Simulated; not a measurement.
**PF$_{5}$: geometry relaxation (part 1 of 2)**

- system: PF$_{5}$ (P6₃/mmc, 12 atoms in the cell)
- method: DFT PBE+D3(BJ), scalar-relativistic, plane waves, PAW, no spin polarisation

The structure derives from a Materials Project entry.

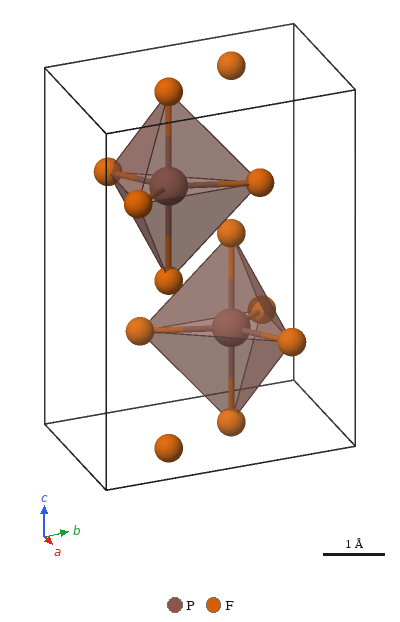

The structure as given in the input (polyhedral view of the cell of the calculation, seen slightly off an axis; polyhedra are completed across the faces of the cell).

Input
```yaml
crystal:
  lattice:
    - [5.4466446988, 0.0, 0.0]
    - [-2.7233223494, 4.7169326745, 0.0]
    - [0.0, 0.0, 6.02489502]
  atoms:
    - { symbol: P, position: [0.66666667, 0.33333333, 0.75] }
    - { symbol: P, position: [0.33333333, 0.66666667, 0.25] }
    - { symbol: F, position: [0.82962568, 0.65925137, 0.75] }
    - { symbol: F, position: [0.17037432, 0.82962568, 0.25] }
    - { symbol: F, position: [0.33333333, 0.66666667, 0.51494593] }
    - { symbol: F, position: [0.66666667, 0.33333333, 0.01494593] }
    - { symbol: F, position: [0.66666667, 0.33333333, 0.48505407] }
    - { symbol: F, position: [0.33333333, 0.66666667, 0.98505407] }
    - { symbol: F, position: [0.17037432, 0.34074863, 0.25] }
    - { symbol: F, position: [0.82962568, 0.17037432, 0.75] }
    - { symbol: F, position: [0.34074863, 0.17037432, 0.75] }
    - { symbol: F, position: [0.65925137, 0.82962568, 0.25] }
basis:
  ecutwfc: 420
kpoints:
  mp_grid: { grid: [6, 6, 4] }
hamiltonian:
  xc: pbe
  dispersion: d3bj
scf:
  occupations: { method: gaussian, width: 0.1 }
output:
  forces: true
  stress: true
  eigenvalues: true
relax:
  adjacent_minimum: "off"
  f_tol: 0.05
  max_steps: 70
  cell: { stress_tol: 0.5 }
```

Machine: 2 threads of Arm Neoverse V2, 24 GiB of memory available, shared host.

Launch command:
```bash
dft run input.yaml --threads 2 --pin off --max-ram 5120MiB --backend cpu --events-out ev --progress --plain --runs-dir out
```

Output
```
Engine: dft, aarch64-unknown-linux-gnu
Pseudopotentials: kind: paw
Pseudopotential: P, paw, valence charge 5, recommended cutoff 420 eV (normal), P.paw
Pseudopotential: F, paw, valence charge 7, recommended cutoff 420 eV (normal), F.paw
Functional definition: PBE
  parameter kappa = 0.804
  parameter beta = 0.06672455060314922
  exchange = pbe_x(kappa = kappa, mu = beta*pi^2/3)
  correlation = pbe_c(beta = beta)
Crystal: 12 atoms, lattice volume = 154.788 Å³
Basis set: ecut = 420 eV, 3015 PW (Γ), exchange–correlation on 80×80×90 points (8 copies of the dense FFT grid, shifted against one another)
Bands: 52, of which v1, the nominal top of the filled ones, is band 40 counted from 1 (39 counted from 0)
Symmetry: 24 space group operations
Space group: P63/mmc (ITA 194), of the structure as read, at distance tolerance 5.4e-5 Å
k-points: 21 of 144
Non-local potential: P, projectors of the file, l = 0: 2, l = 1: 2, l = 2: 2
Non-local potential: F, projectors of the file, l = 0: 2, l = 1: 2, l = 2: 1
PAW form: soft (Blöchl's): semilocal exchange-correlation on the pseudo side does not see the compensation charge
PAW one-centre angular grid: P, 110 points (default); XC on 64 Gauss nodes
PAW one-centre angular grid: F, 110 points (default); XC on 64 Gauss nodes
Initial density: superposition of atomic densities (neutral atoms: chi_scale 0, normalization atom), corrected by the library's trained network
Initial wavefunctions: pseudopotential atomic-orbital guess
Functional: x = pbe(κ = 0.804, μ = 0.2195149727645171), c = pbe(β = 0.06672455060314922)
SCF iter   1: F=—  HF=-9598.845668 eV  |F-HF|=—  |Δ(HF+E_count)|=         —  Δρ=3.53e-3  dr2=7.77e-3  ethr=1.77e-3  ⟨swp⟩=6.9  Hψ=5663  notcnv=0  defer=39
preconditioner: auto → Resta (q_TF=auto, 2.444 Å⁻¹)  ε∞=2.8  [insulator: Δε(μ)=7.518 eV  Ē_g=19.969 eV  σ=0.100 eV  W_gap=1.00  n_scr=28 (ndim 8)  ℏωp=26.7 eV  f_vac=0.209  D(μ)=0.00/eV (n_scr^D=0)  ε∞_Penn≈2.8]
SCF iter   2: F=—  HF=-9598.847869 eV  |F-HF|=—  |Δ(HF+E_count)|=   2.20e-3  Δρ=1.64e-3  dr2=1.28e-3  ethr=9.72e-6  ⟨swp⟩=2.1  Hψ=1901  notcnv=0  defer=67
SCF iter   3: F=—  HF=-9598.849223 eV  |F-HF|=—  |Δ(HF+E_count)|=   1.35e-3  Δρ=6.03e-4  dr2=2.50e-4  ethr=1.60e-6  ⟨swp⟩=2.0  Hψ=1684  notcnv=0  defer=67
SCF iter   4: F=—  HF=-9598.849442 eV  |F-HF|=—  |Δ(HF+E_count)|=   2.19e-4  Δρ=1.49e-4  dr2=1.94e-5  ethr=3.13e-7  ⟨swp⟩=2.0  Hψ=1728  notcnv=0  defer=67
SCF iter   5: F=—  HF=-9598.849553 eV  |F-HF|=—  |Δ(HF+E_count)|=   1.11e-4  Δρ=4.76e-5  dr2=2.75e-6  ethr=2.42e-8  ⟨swp⟩=2.0  Hψ=1632  notcnv=0  defer=67
SCF iter   6: F=—  HF=-9598.849555 eV  |F-HF|=—  |Δ(HF+E_count)|=   1.64e-6  Δρ=1.45e-5  dr2=2.40e-7  ethr=3.43e-9  ⟨swp⟩=2.0  Hψ=1592  notcnv=0  defer=67
SCF iter   7: F=-9598.849555 eV  HF=-9598.849555 eV  |F-HF|=8.19e-9  |Δ(HF+E_count)|=   2.16e-7  Δρ=3.78e-6  dr2=1.57e-8  ethr=1.25e-10  ⟨swp⟩=13.9  Hψ=5343  notcnv=0
SCF 1 converged in 7 iterations: F = -9598.849555 eV  dr2 = 1.57e-8
  greatest PAW one-centre occupation: 0.936 electrons in one spin orbital (limit 2), on the F atom at site 8 (counted from 0), in its partial waves of l = 0
relax step   1: F+E_penalty+E_count = -9598.84955496 eV  Δ(F+E_penalty+E_count) = +0.000e0 eV  max|allowed force component| = 6.824e-1 eV/Å  Δτ_max = 0.0000 Å  P = +4.410 GPa  Ω = 154.788 Å³  (7 SCF iters, dr2 threshold 1.00e-7 eV, accepted)
Crystal: 12 atoms, lattice volume = 167.136 Å³
Basis set: ecut = 420 eV, 3261 PW (Γ), exchange–correlation on 80×80×90 points (8 copies of the dense FFT grid, shifted against one another)
Initial density: handed on by an earlier stage of this run
Initial wavefunctions: those handed on with the density
iter 1 solved again at ethr=8.44e-5 eV; its pass at ethr=3.10e-3 eV (dr2=6.75e-2 eV) is discarded
SCF iter   1: F=—  HF=-9598.845880 eV  |F-HF|=—  |Δ(HF+E_count)|=         —  Δρ=1.29e-2  dr2=6.41e-2  ethr=8.44e-5  ⟨swp⟩=2.9  Hψ=5147  notcnv=0
preconditioner: auto → Resta (q_TF=auto, 2.413 Å⁻¹)  ε∞=2.7  [insulator: Δε(μ)=7.356 eV  Ē_g=19.630 eV  σ=0.100 eV  W_gap=1.00  n_scr=40 (ndim 8)  ℏωp=25.7 eV  f_vac=0.289  D(μ)=0.00/eV (n_scr^D=0)  ε∞_Penn≈2.7]
SCF iter   2: F=—  HF=-9598.837166 eV  |F-HF|=—  |Δ(HF+E_count)|=   8.71e-3  Δρ=6.20e-3  dr2=9.47e-3  ethr=8.01e-5  ⟨swp⟩=2.8  Hψ=1867  notcnv=0
SCF iter   3: F=—  HF=-9598.838294 eV  |F-HF|=—  |Δ(HF+E_count)|=   1.13e-3  Δρ=1.73e-3  dr2=1.46e-3  ethr=1.18e-5  ⟨swp⟩=2.0  Hψ=1890  notcnv=0
SCF iter   4: F=—  HF=-9598.838485 eV  |F-HF|=—  |Δ(HF+E_count)|=   1.91e-4  Δρ=2.40e-4  dr2=5.10e-5  ethr=1.82e-6  ⟨swp⟩=2.5  Hψ=1958  notcnv=0
SCF iter   5: F=—  HF=-9598.838667 eV  |F-HF|=—  |Δ(HF+E_count)|=   1.82e-4  Δρ=7.20e-5  dr2=4.50e-6  ethr=6.38e-8  ⟨swp⟩=2.0  Hψ=1748  notcnv=0
SCF iter   6: F=—  HF=-9598.838668 eV  |F-HF|=—  |Δ(HF+E_count)|=   6.52e-7  Δρ=4.20e-5  dr2=1.76e-6  ethr=1.50e-9  ⟨swp⟩=10.1  Hψ=5357  notcnv=0
SCF iter   7: F=-9598.838667 eV  HF=-9598.838667 eV  |F-HF|=2.16e-7  |Δ(HF+E_count)|=   2.32e-7  Δρ=1.72e-5  dr2=2.96e-7  ethr=1.50e-9  ⟨swp⟩=5.2  Hψ=3808  notcnv=0
SCF 2 converged in 7 iterations: F = -9598.838667 eV  dr2 = 2.96e-7
  greatest PAW one-centre occupation: 0.936 electrons in one spin orbital (limit 2), on the F atom at site 9 (counted from 0), in its partial waves of l = 0
relax step   2: F+E_penalty+E_count = -9598.83866720 eV  Δ(F+E_penalty+E_count) = +1.089e-2 eV  max|allowed force component| = 5.169e-1 eV/Å  Δτ_max = 0.0367 Å  P = +1.401 GPa  Ω = 167.136 Å³  energy of the carried Pulay correction = -5.425e-2 eV  (7 SCF iters, dr2 threshold 1.20e-6 eV, accepted)
Crystal: 12 atoms, lattice volume = 163.192 Å³
Basis set: ecut = 420 eV, 3201 PW (Γ), exchange–correlation on 80×80×90 points (8 copies of the dense FFT grid, shifted against one another)
iter 1 solved again at ethr=1.64e-5 eV; its pass at ethr=3.10e-3 eV (dr2=1.31e-2 eV) is discarded
SCF iter   1: F=—  HF=-9598.886097 eV  |F-HF|=—  |Δ(HF+E_count)|=         —  Δρ=6.74e-3  dr2=1.27e-2  ethr=1.64e-5  ⟨swp⟩=2.7  Hψ=4905  notcnv=0
preconditioner: auto → Resta (q_TF=auto, 2.423 Å⁻¹)  ε∞=2.7  [insulator: Δε(μ)=7.355 eV  Ē_g=19.654 eV  σ=0.100 eV  W_gap=1.00  n_scr=28 (ndim 8)  ℏωp=26.0 eV  f_vac=0.245  D(μ)=0.00/eV (n_scr^D=0)  ε∞_Penn≈2.7]
SCF iter   2: F=—  HF=-9598.884784 eV  |F-HF|=—  |Δ(HF+E_count)|=   1.31e-3  Δρ=3.20e-3  dr2=2.13e-3  ethr=1.59e-5  ⟨swp⟩=2.5  Hψ=1716  notcnv=0
SCF iter   3: F=—  HF=-9598.885124 eV  |F-HF|=—  |Δ(HF+E_count)|=   3.40e-4  Δρ=4.73e-4  dr2=1.25e-4  ethr=2.67e-6  ⟨swp⟩=2.0  Hψ=1649  notcnv=0
SCF iter   4: F=—  HF=-9598.885252 eV  |F-HF|=—  |Δ(HF+E_count)|=   1.28e-4  Δρ=1.39e-4  dr2=1.01e-5  ethr=1.56e-7  ⟨swp⟩=2.0  Hψ=1761  notcnv=0
SCF iter   5: F=-9598.885256 eV  HF=-9598.885255 eV  |F-HF|=2.05e-7  |Δ(HF+E_count)|=   3.24e-6  Δρ=1.87e-5  dr2=4.13e-7  ethr=1.50e-9  ⟨swp⟩=10.0  Hψ=5251  notcnv=0
the search or the solves at the SCF's close seem to have found levels that the self-consistency loop had missed (the run counts 1). By its estimate they hold under 1e-12 electrons; where the run keeps them, the occupations were computed again with them
SCF 3 converged in 5 iterations: F = -9598.885256 eV  dr2 = 4.13e-7
  greatest PAW one-centre occupation: 0.936 electrons in one spin orbital (limit 2), on the F atom at site 11 (counted from 0), in its partial waves of l = 0
relax step   3: F+E_penalty+E_count = -9598.88525558 eV  Δ(F+E_penalty+E_count) = -4.659e-2 eV  max|allowed force component| = 1.754e-1 eV/Å  Δτ_max = 0.0187 Å  P = +0.751 GPa  Ω = 163.192 Å³  energy of the carried Pulay correction = -3.738e-2 eV  (5 SCF iters, dr2 threshold 1.20e-6 eV, accepted)
Crystal: 12 atoms, lattice volume = 162.860 Å³
Basis set: ecut = 420 eV, 3153 PW (Γ), exchange–correlation on 80×80×90 points (8 copies of the dense FFT grid, shifted against one another)
iter 1 solved again at ethr=1.33e-6 eV; its pass at ethr=3.10e-3 eV (dr2=1.06e-3 eV) is discarded
SCF iter   1: F=—  HF=-9598.890171 eV  |F-HF|=—  |Δ(HF+E_count)|=         —  Δρ=1.86e-3  dr2=1.22e-3  ethr=1.33e-6  ⟨swp⟩=3.0  Hψ=4685  notcnv=0
preconditioner: auto → Resta (q_TF=auto, 2.423 Å⁻¹)  ε∞=2.8  [insulator: Δε(μ)=7.280 eV  Ē_g=19.587 eV  σ=0.100 eV  W_gap=1.00  n_scr=28 (ndim 8)  ℏωp=26.0 eV  f_vac=0.247  D(μ)=0.00/eV (n_scr^D=0)  ε∞_Penn≈2.8]
SCF iter   2: F=—  HF=-9598.889916 eV  |F-HF|=—  |Δ(HF+E_count)|=   2.55e-4  Δρ=8.21e-4  dr2=1.98e-4  ethr=1.33e-6  ⟨swp⟩=2.3  Hψ=1802  notcnv=0
SCF iter   3: F=—  HF=-9598.889899 eV  |F-HF|=—  |Δ(HF+E_count)|=   1.69e-5  Δρ=1.33e-4  dr2=8.36e-6  ethr=2.48e-7  ⟨swp⟩=2.4  Hψ=1940  notcnv=0
SCF iter   4: F=-9598.889900 eV  HF=-9598.889900 eV  |F-HF|=1.44e-7  |Δ(HF+E_count)|=   1.88e-7  Δρ=4.45e-5  dr2=9.18e-7  ethr=1.50e-9  ⟨swp⟩=10.1  Hψ=5231  notcnv=0
SCF 4 converged in 4 iterations: F = -9598.889900 eV  dr2 = 9.18e-7
relax step   4: F+E_penalty+E_count = -9598.88989971 eV  Δ(F+E_penalty+E_count) = -4.644e-3 eV  max|allowed force component| = 2.566e-2 eV/Å  Δτ_max = 0.0046 Å  P = +0.087 GPa  Ω = 162.860 Å³  energy of the carried Pulay correction = -3.594e-2 eV  (4 SCF iters, dr2 threshold 1.20e-6 eV, accepted)
Initial wavefunctions: pseudopotential atomic-orbital guess (no wavefunctions were taken with the density)
iter 1 solved again at ethr=2.22e-7 eV; its pass at ethr=3.10e-3 eV (dr2=1.78e-4 eV) is discarded
SCF iter   1: F=—  HF=-9598.937265 eV  |F-HF|=—  |Δ(HF+E_count)|=         —  Δρ=7.54e-4  dr2=1.28e-4  ethr=2.22e-7  ⟨swp⟩=3.5  Hψ=9064  notcnv=0
preconditioner: auto → Resta (q_TF=auto, 2.423 Å⁻¹)  ε∞=2.8  [insulator: Δε(μ)=7.280 eV  Ē_g=19.586 eV  σ=0.100 eV  W_gap=1.00  n_scr=28 (ndim 8)  ℏωp=26.0 eV  f_vac=0.247  D(μ)=0.00/eV (n_scr^D=0)  ε∞_Penn≈2.8]
SCF iter   2: F=—  HF=-9598.939925 eV  |F-HF|=—  |Δ(HF+E_count)|=   2.66e-3  Δρ=3.18e-4  dr2=2.56e-5  ethr=1.60e-7  ⟨swp⟩=2.0  Hψ=1936  notcnv=0
SCF iter   3: F=—  HF=-9598.940842 eV  |F-HF|=—  |Δ(HF+E_count)|=   9.17e-4  Δρ=1.21e-4  dr2=2.69e-6  ethr=3.20e-8  ⟨swp⟩=2.0  Hψ=1650  notcnv=0
SCF iter   4: F=—  HF=-9598.941038 eV  |F-HF|=—  |Δ(HF+E_count)|=   1.96e-4  Δρ=6.98e-6  dr2=4.70e-8  ethr=3.36e-9  ⟨swp⟩=2.1  Hψ=1719  notcnv=0
SCF iter   5: F=-9598.941038 eV  HF=-9598.941038 eV  |F-HF|=3.54e-9  |Δ(HF+E_count)|=   5.55e-8  Δρ=3.01e-6  dr2=8.26e-9  ethr=1.50e-11  ⟨swp⟩=9.3  Hψ=4917  notcnv=0
SCF 5 converged in 5 iterations: F = -9598.941038 eV  dr2 = 8.26e-9
relax step   5: F+E_penalty+E_count = -9598.94103823 eV  Δ(F+E_penalty+E_count) = -5.114e-2 eV  max|allowed force component| = 2.780e-2 eV/Å  Δτ_max = 0.0000 Å  P = +0.731 GPa  Ω = 162.860 Å³  stress off target by 7.77e-1 GPa  SCF on the basis re-selected at this cell (its energy is not comparable with the rows above)  (5 SCF iters)
basis re-selected at this cell: Δ(F+E_penalty+E_count) = -5.114e-2 eV, ΔP = +0.645 GPa vs the last step (what re-selecting the basis moved, of the pressure what is left beyond the Pulay correction that the steps carried, after the strain that the cell walked since its last selection, with what the two solves' SCF thresholds leave and, on support functions, any second-order correction that the steps lacked; it is no measure of the basis error at this ecutwfc). This SCF's stress stands 7.77e-1 GPa from its target on what of the cell is left free (relax.cell.stress_tol is 5.00e-1 GPa) and its largest allowed force component is 2.78e-2 eV/Å (relax.f_tol is 5.00e-2 eV/Å): not within both, so this SCF does not close the relaxation
Crystal: 12 atoms, lattice volume = 166.524 Å³
Basis set: ecut = 420 eV, 3249 PW (Γ), exchange–correlation on 80×80×90 points (8 copies of the dense FFT grid, shifted against one another)
iter 1 solved again at ethr=6.84e-6 eV; its pass at ethr=3.10e-3 eV (dr2=5.47e-3 eV) is discarded
SCF iter   1: F=—  HF=-9598.934606 eV  |F-HF|=—  |Δ(HF+E_count)|=         —  Δρ=3.98e-3  dr2=5.34e-3  ethr=6.84e-6  ⟨swp⟩=2.0  Hψ=5553  notcnv=0
preconditioner: auto → Resta (q_TF=auto, 2.414 Å⁻¹)  ε∞=2.7  [insulator: Δε(μ)=7.242 eV  Ē_g=19.500 eV  σ=0.100 eV  W_gap=1.00  n_scr=28 (ndim 8)  ℏωp=25.7 eV  f_vac=0.269  D(μ)=0.00/eV (n_scr^D=0)  ε∞_Penn≈2.7]
SCF iter   2: F=—  HF=-9598.934020 eV  |F-HF|=—  |Δ(HF+E_count)|=   5.85e-4  Δρ=1.92e-3  dr2=8.31e-4  ethr=6.68e-6  ⟨swp⟩=2.6  Hψ=1761  notcnv=0
SCF iter   3: F=—  HF=-9598.934211 eV  |F-HF|=—  |Δ(HF+E_count)|=   1.91e-4  Δρ=4.88e-4  dr2=1.23e-4  ethr=1.04e-6  ⟨swp⟩=2.3  Hψ=1896  notcnv=0
SCF iter   4: F=—  HF=-9598.934222 eV  |F-HF|=—  |Δ(HF+E_count)|=   1.05e-5  Δρ=7.36e-5  dr2=4.84e-6  ethr=1.53e-7  ⟨swp⟩=2.4  Hψ=2029  notcnv=0
SCF iter   5: F=-9598.934224 eV  HF=-9598.934224 eV  |F-HF|=9.47e-8  |Δ(HF+E_count)|=   2.23e-6  Δρ=1.44e-5  dr2=1.71e-7  ethr=1.50e-9  ⟨swp⟩=8.4  Hψ=5022  notcnv=0
SCF 6 converged in 5 iterations: F = -9598.934224 eV  dr2 = 1.71e-7
relax step   6: F+E_penalty+E_count = -9598.93422409 eV  Δ(F+E_penalty+E_count) = +6.814e-3 eV  max|allowed force component| = 3.678e-3 eV/Å  Δτ_max = 0.0108 Å  P = +0.302 GPa  Ω = 166.524 Å³  energy of the carried Pulay correction = -1.765e-2 eV  (5 SCF iters, dr2 threshold 1.20e-6 eV, accepted)
iter 1 solved again at ethr=8.46e-8 eV; its pass at ethr=3.10e-3 eV (dr2=6.77e-5 eV) is discarded
SCF iter   1: F=—  HF=-9598.951785 eV  |F-HF|=—  |Δ(HF+E_count)|=         —  Δρ=3.03e-4  dr2=1.95e-5  ethr=8.46e-8  ⟨swp⟩=3.4  Hψ=9061  notcnv=0
preconditioner: auto → Resta (q_TF=auto, 2.414 Å⁻¹)  ε∞=2.7  [insulator: Δε(μ)=7.260 eV  Ē_g=19.513 eV  σ=0.100 eV  W_gap=1.00  n_scr=28 (ndim 8)  ℏωp=25.7 eV  f_vac=0.265  D(μ)=0.00/eV (n_scr^D=0)  ε∞_Penn≈2.7]
SCF iter   2: F=—  HF=-9598.952649 eV  |F-HF|=—  |Δ(HF+E_count)|=   8.64e-4  Δρ=1.31e-4  dr2=4.17e-6  ethr=2.43e-8  ⟨swp⟩=2.0  Hψ=1882  notcnv=0
SCF iter   3: F=—  HF=-9598.952977 eV  |F-HF|=—  |Δ(HF+E_count)|=   3.28e-4  Δρ=4.78e-5  dr2=4.22e-7  ethr=5.21e-9  ⟨swp⟩=2.0  Hψ=1717  notcnv=0
SCF iter   4: F=-9598.953012 eV  HF=-9598.953012 eV  |F-HF|=1.00e-8  |Δ(HF+E_count)|=   3.50e-5  Δρ=2.63e-6  dr2=7.75e-9  ethr=1.50e-11  ⟨swp⟩=7.7  Hψ=5683  notcnv=0
SCF 7 converged in 4 iterations: F = -9598.953012 eV  dr2 = 7.75e-9
  greatest PAW one-centre occupation: 0.935 electrons in one spin orbital (limit 2), on the F atom at site 11 (counted from 0), in its partial waves of l = 0
relax step   7: F+E_penalty+E_count = -9598.95301250 eV  Δ(F+E_penalty+E_count) = -1.879e-2 eV  max|allowed force component| = 4.442e-3 eV/Å  Δτ_max = 0.0000 Å  P = +0.397 GPa  Ω = 166.524 Å³  stress off target by 4.13e-1 GPa  SCF on the basis re-selected at this cell (its energy is not comparable with the rows above)  (4 SCF iters)
```

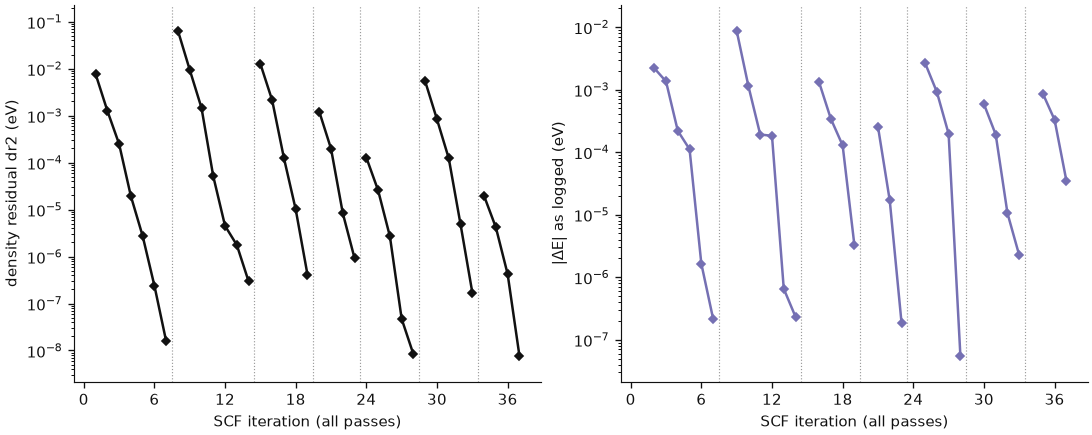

Convergence of the self-consistent field: density residual dr2 and size of the energy change against the SCF iteration. The dotted lines part the SCF passes of the relaxation: geometry steps, rejected trials and re-solves on a re-selected basis. The 7 passes take 4 to 7 iterations each, 37 in all.

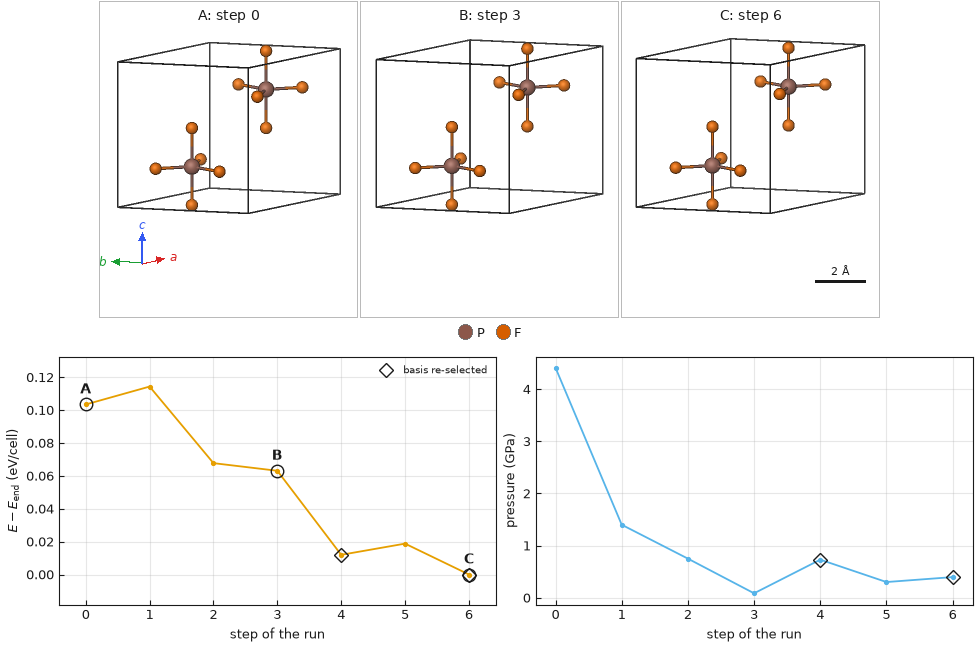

Frames of the relaxation (ball-and-stick view of the cell of the calculation, seen at an oblique angle) above the curves, on which the letters mark them (the first geometry is step 0 here and step 1 in the log).
